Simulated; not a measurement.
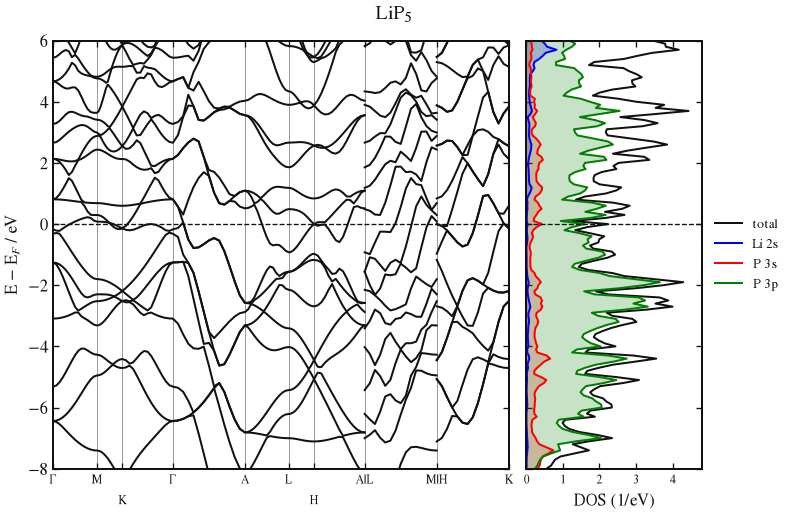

Band structure and density of states. Energies are counted from the Fermi level. The partial curves are projected on Löwdin-orthogonalised atomic shells; they sum to less than the total at higher energies, where shells without a projector contribute.

Structure: LiP₅, space group P-62m (No. 189), 6 atoms in the cell.

DFT PBE, scalar-relativistic, plane waves, PAW, no spin polarisation, 6×6×12 k mesh, 420 eV cutoff, Gaussian smearing of 0.1 eV.

### Does this material conduct, going by its bands?

A metal: bands cross the Fermi level along this path.

### Which levels at K lie nearest to the Fermi level?

At K the nearest levels lie 0.14 eV below and 0.60 eV above the Fermi level.

The structure is an invented one, so it need not be a known or stable phase.

The PBE single point behind this (6 atoms in its input) took 1.7 min of wall time on one thread of Intel Xeon Platinum 8259CL (Skylake/Cascade Lake), with a peak memory of 0.5 GiB. The host was shared with other jobs. The program was a development build.
